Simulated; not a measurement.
# The self-interstitial K_i (8-fold void) in KBr (Fm-3m) at charge +1, part 2 of 2

Wanted: the geometry of K_i (8-fold void) at charge +1 in KBr (Fm-3m), and the states that it brings. We take a cell of 54 host atoms with 1 K put in.

Plane-wave PAW DFT, PBEsol; relaxation and single points of a defect supercell at fixed charge in a uniform background.

So far: The structure; Relaxation, PBEsol.

## (3) Levels and charges at this geometry

Level of this step: plane-wave PAW DFT, PBEsol; single point of a charged defect supercell on the structure relaxed with PBEsol; PAW set soft_1.

Defect states can disperse in a cell of this size, so the energy is taken again at a 2×2×2 shifted mesh, on the relaxed structure. This run also reports how far each state near the gap is spread.

The sampling is now a 2×2×2 shifted mesh.

The input, qp1.point/input.yaml:

```yaml
crystal:
  checkpoint: "../qp1.relax.run"
  host: checkpoint
total_charge: 1
basis:
  ecutwfc: 420
  xc_grid: 2
hamiltonian:
  xc: pbesol
  pseudopotentials: { kind: paw, paw: { folder: soft_1 }, xc_functional: pbe }
kpoints:
  mp_grid: { grid: [2, 2, 2], shift: [0.5, 0.5, 0.5] }
scf:
  occupations: { method: fermi_dirac, width: 0.01 }
  max_iter: 80
output:
  forces: true
  eigenvalues: true
  charged_corrections:
    epsilon: 2.62
    static_epsilon: 5.31
    defect_position: [0.083333, 0.75, 0.75]
  eigenstates: { localisation: true }
  populations: true
  band_densities: [{ bands: [v1, v1] }, { bands: [c1, c1] }]
  write_density: true
  write_potential: true
  volumetric_format: npy
checkpoint:
  read: "../qp1.relax.run"
  write: "../qp1.point.run"
  compress: false
  write_wavefunctions: false
  write_every: 100000
```

The run is started by

```bash
$ dft run input.yaml --threads 8 --pin off --max-ram 15073MiB --backend cpu --events-out ev --progress --plain --runs-dir out
```

Numbers of over 12 decimals in the logs are rounded to 6 here.

The log of the run:

```text
[...]
crystal.checkpoint: the structure is that of <dir>, a `relax` run, at its step 5: its result, under pbesol at a charge of 1 e; 55 atoms read, 0 with a starting moment; crystal.structure_sha256 for this input is
[...]
Crystal: 55 atoms, lattice volume = 1896.768 Å³
Basis set: ecut = 420 eV, 37117 PW (Γ), exchange–correlation on 192×192×192 points (8 copies of the dense FFT grid, shifted against one another)
Bands: 275, of which v1, the nominal top of the filled ones, is band 220 counted from 1 (219 counted from 0)
Symmetry: 1 space group operations
[...]
k-points: 4 of 8 (time reversal used)
[...]
SCF iter   1: F=—  HF=-116431.911056 eV  |F-HF|=—  |Δ(HF+E_count)|=         —  Δρ=8.48e-5  dr2=2.66e-4  ethr=2.92e-8  ⟨swp⟩=12.8  Hψ=11429  notcnv=0  defer=34
eigensolver tolerance schedule calibrated: the retry pair's looser diagonalisation under-reported the residual by θ = 0.52 (0.10/decade); [...]
[...]
SCF iter   2: F=—  HF=-116431.910997 eV  |F-HF|=—  |Δ(HF+E_count)|=   5.96e-5  Δρ=3.65e-5  dr2=4.57e-5  ethr=2.92e-8  ⟨swp⟩=3.0  Hψ=1713  notcnv=0  defer=25
[...]
SCF iter   4: F=-116431.910517 eV  HF=-116431.910517 eV  |F-HF|=1.35e-7  |Δ(HF+E_count)|=   5.18e-6  Δρ=1.58e-6  dr2=7.38e-8  ethr=2.14e-11  ⟨swp⟩=21.2  Hψ=9824  notcnv=0
SCF 1 converged in 4 iterations: F = -116431.910517 eV  dr2 = 7.38e-8
[...]
SCF converged after 4 iterations
Free energy (F): -116431.910517 eV
[...]
Internal energy: -116431.910517 eV  (E = F + TS)
E sigma→0 (E₀):  -116431.910517 eV
Fermi energy:    3.547333 eV
[...]
--- Forces (eV/Å), atoms counted from 1 ---
  atom   1  K     -0.00206865     0.00052353     0.00081869
  atom   2  Br     0.00002911    -0.00051393    -0.00012156
  [... 2 atoms left out ...]
  atom   5  K     -0.00865960     0.00899994    -0.00827675
  [... 6 atoms left out ...]
  atom  12  Br     0.00161988    -0.00153953     0.00241761
  atom  13  K     -0.00825971    -0.00822425     0.00838933
  [... 2 atoms left out ...]
  atom  16  Br     0.00093382     0.00231486    -0.00148127
  atom  17  K      0.00918328     0.00899331     0.00943604
  atom  18  Br    -0.00160210    -0.00090451    -0.00285656
  [... 16 atoms left out ...]
  atom  35  K      0.00735058    -0.00899022    -0.01060659
  [... 6 atoms left out ...]
  atom  42  Br     0.00519916    -0.00062853     0.00082254
  [... 11 atoms left out ...]
  atom  54  Br    -0.00236410     0.00132566     0.00214007
  atom  55  K      0.00258378     0.00113314     0.00077482
  max |Σ_I F_I| component: 1.73e-6 eV/Å
--- Charged-cell corrections in eV (Makov–Payne, q = +1.000 e, ε = 2.620 of the electrons, 5.310 with the ions) ---
[...]
E_corr1          = +0.641193  (monopole, q²α_M/2εL)
  F Makov-Payne    = n/a  (the rows are of the electrons' constant alone; dft place-levels tells what screens the charge)
[...]
--- Band table (eV) ---
[...]
[... further k-points left out ...]
--- Löwdin populations: 55 sites ---
  site symbol       q [e]
     0      K      8.2796
     1     Br      7.6580
  [... 2 atoms left out ...]
     4      K      8.2627
  [... 6 atoms left out ...]
    11     Br      7.6516
    12      K      8.2627
  [... 2 atoms left out ...]
    15     Br      7.6516
    16      K      8.2624
    17     Br      7.6516
  [... 16 atoms left out ...]
    34      K      8.2626
  [... 6 atoms left out ...]
    41     Br      7.6553
  [... 11 atoms left out ...]
    53     Br      7.6516
    54      K      8.2445
  spilling = 0.003577 (of n_electrons = 440.000000)
--- Band densities, each state counted as filled ---
  window                                       electrons  max residual (eV)  cut levels
  bands: [v1, v1]                               2.000000            8.7e-10           1
  bands: [c1, c1]                               2.000000             3.2e-4           0
```

Wall time 93 s (8 threads of Intel Xeon Platinum 8259CL at 2.50GHz (Skylake/Cascade Lake), shared host); peak memory 8.5 GiB.

In the SCF lines HF is the Harris–Foulkes energy and dr2 the Hartree energy of the density residual, in eV; the loop may stop once dr2 is under the threshold and the program's other checks hold. Hψ counts applications of the Hamiltonian.

Under PBEsol at a 2×2×2 shifted mesh the largest force component on this structure is 0.01 eV/Å.

From eigenstates.tsv, first k-point; energies on the run's zero. The participation number counts the atoms that a state is spread over, of 55; bands count from 0.

| spin | band | energy (eV) | occupation | participation | largest share on | share |
| --- | --- | --- | --- | --- | --- | --- |
| both | 214 | 1.133 | 2.00 | 15.9 | Br32 | 0.11 |
| both | 215 | 1.153 | 2.00 | 17.7 | Br2 | 0.14 |
| both | 216 | 1.153 | 2.00 | 17.7 | Br32 | 0.14 |
| both | 217 | 1.210 | 2.00 | 19.3 | Br24 | 0.09 |
| both | 218 | 1.288 | 2.00 | 21.7 | Br36 | 0.08 |
| both | 219 | 1.288 | 2.00 | 21.7 | Br32 | 0.08 |
| both | 220 | 5.799 | 0.00 | 52.0 | K35 | 0.03 |
| both | 221 | 6.862 | 0.00 | 46.1 | K17 | 0.04 |
| both | 222 | 7.169 | 0.00 | 35.9 | K55 | 0.08 |
| both | 223 | 7.170 | 0.00 | 36.0 | K55 | 0.08 |
| both | 224 | 7.239 | 0.00 | 43.3 | Br18 | 0.06 |

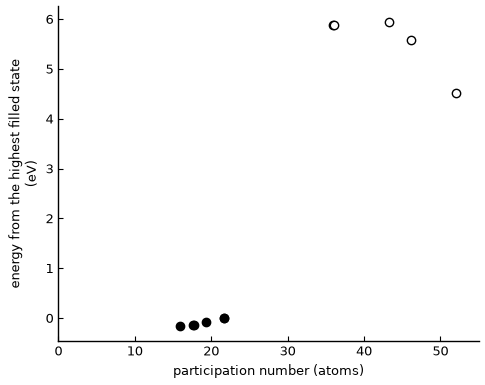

States next to the filling edge at the first k-point: energy against spread. Filled marks are occupied, open marks empty.

Under PBEsol at the first k-point of a 2×2×2 shifted mesh, the highest filled state is spread over 22 of 55 atoms, and the lowest empty one, 4.51 eV above it, is spread over 52 of 55 atoms.

Valence electrons by atom (Löwdin), nearest atoms first, with the excess over far atoms of the same element, which can also hold differences between inequivalent host sites (the log counts sites from 0):

| atom | distance from the centre (Å) | electrons | excess |
| --- | --- | --- | --- |
| K55 | 0.01 | 8.244 | -0.035 |
| Br54 | 2.94 | 7.652 | -0.006 |
| Br18 | 2.94 | 7.652 | -0.006 |
| Br16 | 2.95 | 7.652 | -0.006 |
| Br12 | 2.96 | 7.652 | -0.006 |
| K5 | 3.27 | 8.263 | -0.017 |
| K13 | 3.28 | 8.263 | -0.017 |
| K17 | 3.29 | 8.262 | -0.017 |

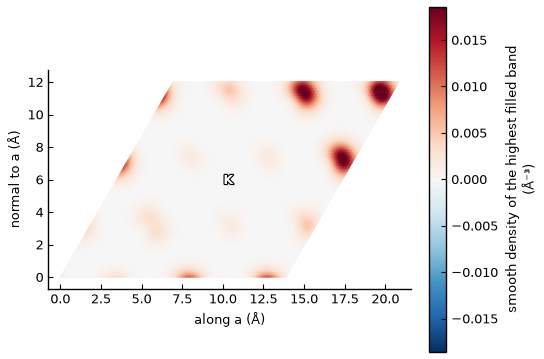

Smooth density of the highest filled band in the ac plane at fractional y = 0.750, through the centre, with atoms of K within 0.45 Å of it.

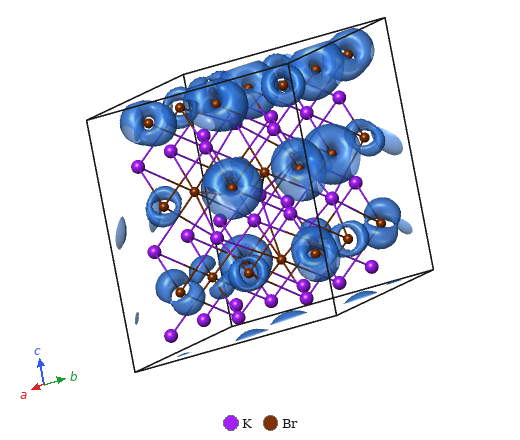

Surfaces of smooth density of the highest filled band = ±0.0066 Å⁻³, which hold about 50 % of the integral of its size. The two colours are the two signs. Bonds to atoms that aren't drawn are left out.

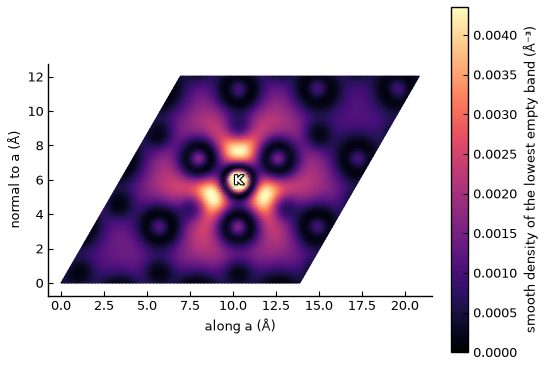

Smooth density of the lowest empty band in the ac plane at fractional y = 0.750, through the centre, with atoms of K within 0.45 Å of it.

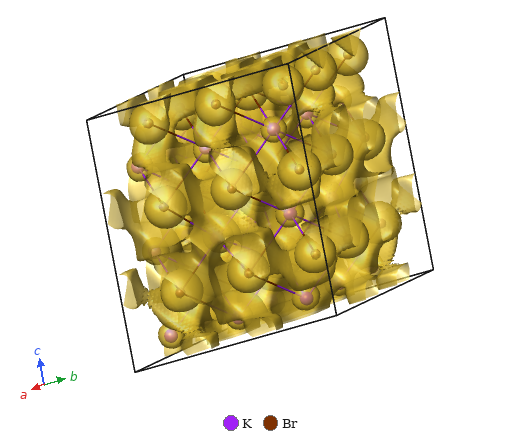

Surface of smooth density of the lowest empty band = 9.7e-4 Å⁻³, which holds about 70 % of the integral of its size. Bonds to atoms that aren't drawn are left out.

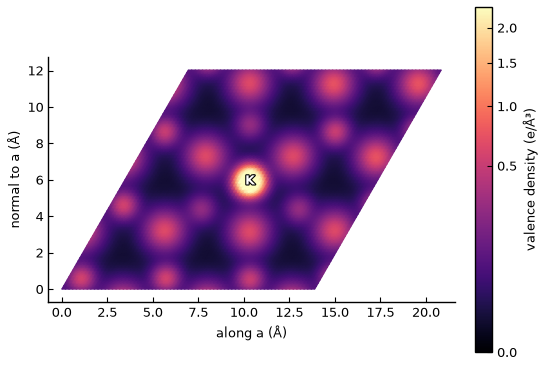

Valence density in the ac plane at fractional y = 0.750, through the centre, with atoms of K within 0.45 Å of it. It is the smooth field of the valence electrons, not physical close to the nuclei. The colour scale is stretched toward low values.

From the caveats of place-levels on the PBEsol run of this state at a 2×2×2 shifted mesh, each cut to its opening words:

- charge +1: it parts from the run at its places by a charge that spreads by about 3.5 Å along one vector (2 Å or more is wide), by its potential at epsilon 2.62, taken for [...]
- charge +1: its displacements don't fall off away from the defect: farther atoms stand 0.038 Å off the host's places

## (4) What came out

```json
{"charge": "+1", "total moment": "none, the run has no spin polarisation", "energy gained in the first finished relaxation of this state as set up": "1.09 eV, from the start as set up", "largest displacement from the places given at the start": "0.45 Å", "neighbours of K55": "Br 2.95, Br 2.95, Br 2.95, Br 2.95, K 3.28, K 3.28, K 3.28, K 3.28 Å", "highest filled state at the first k-point": "spread over 22 of 55 atoms", "lowest empty state at the first k-point": "4.51 eV above it, spread over 52 of 55 atoms"}
```

What this shows: At charge +1 the cell relaxes by 1.09 eV from its start (a figure that depends in part on that start) in its first finished relaxation; after the last one (PBEsol) atoms stand up to 0.45 Å from the places given at the start; at the first k-point the highest filled state is spread over 22 of 55 atoms and the lowest empty one lies 4.51 eV above it. place-levels (PBEsol) holds charge +1 at 0 μB, and puts (+1/0) at 4.38 eV (with band filling) above the valence top, with a gap of 4.34 eV. The energy fell by 1.091 eV from the randomly displaced start; against the sites as typed, K17 ends farthest off, by 0.45 Å, once the mean shift is taken out. Against a neutral run at the same places, place-levels reads the difference in charge as wide (3.54 Å where it is widest against the cell, wide from 1.96 Å); the carrier so read can be that of either run. Limits: PBEsol makes the gap too small and tends to spread out bound carriers.

[Logs are printed without paths, hosts, clocks, repeated set-up lines and the standing remarks that a program may print on its own settings, such as how far it seeks lower states.]

[Hosts, paths, dates, database ids (printed as entryN), source tags and the programs' standing remarks are cut or masked in the printed files.]

[A defect's name tells the site on which it was built; relaxed atoms can leave that site.]

[For some hosts the program warned that the k-mesh of the response run may be too coarse for force constants and the static dielectric constant; such warnings are not shown here.]
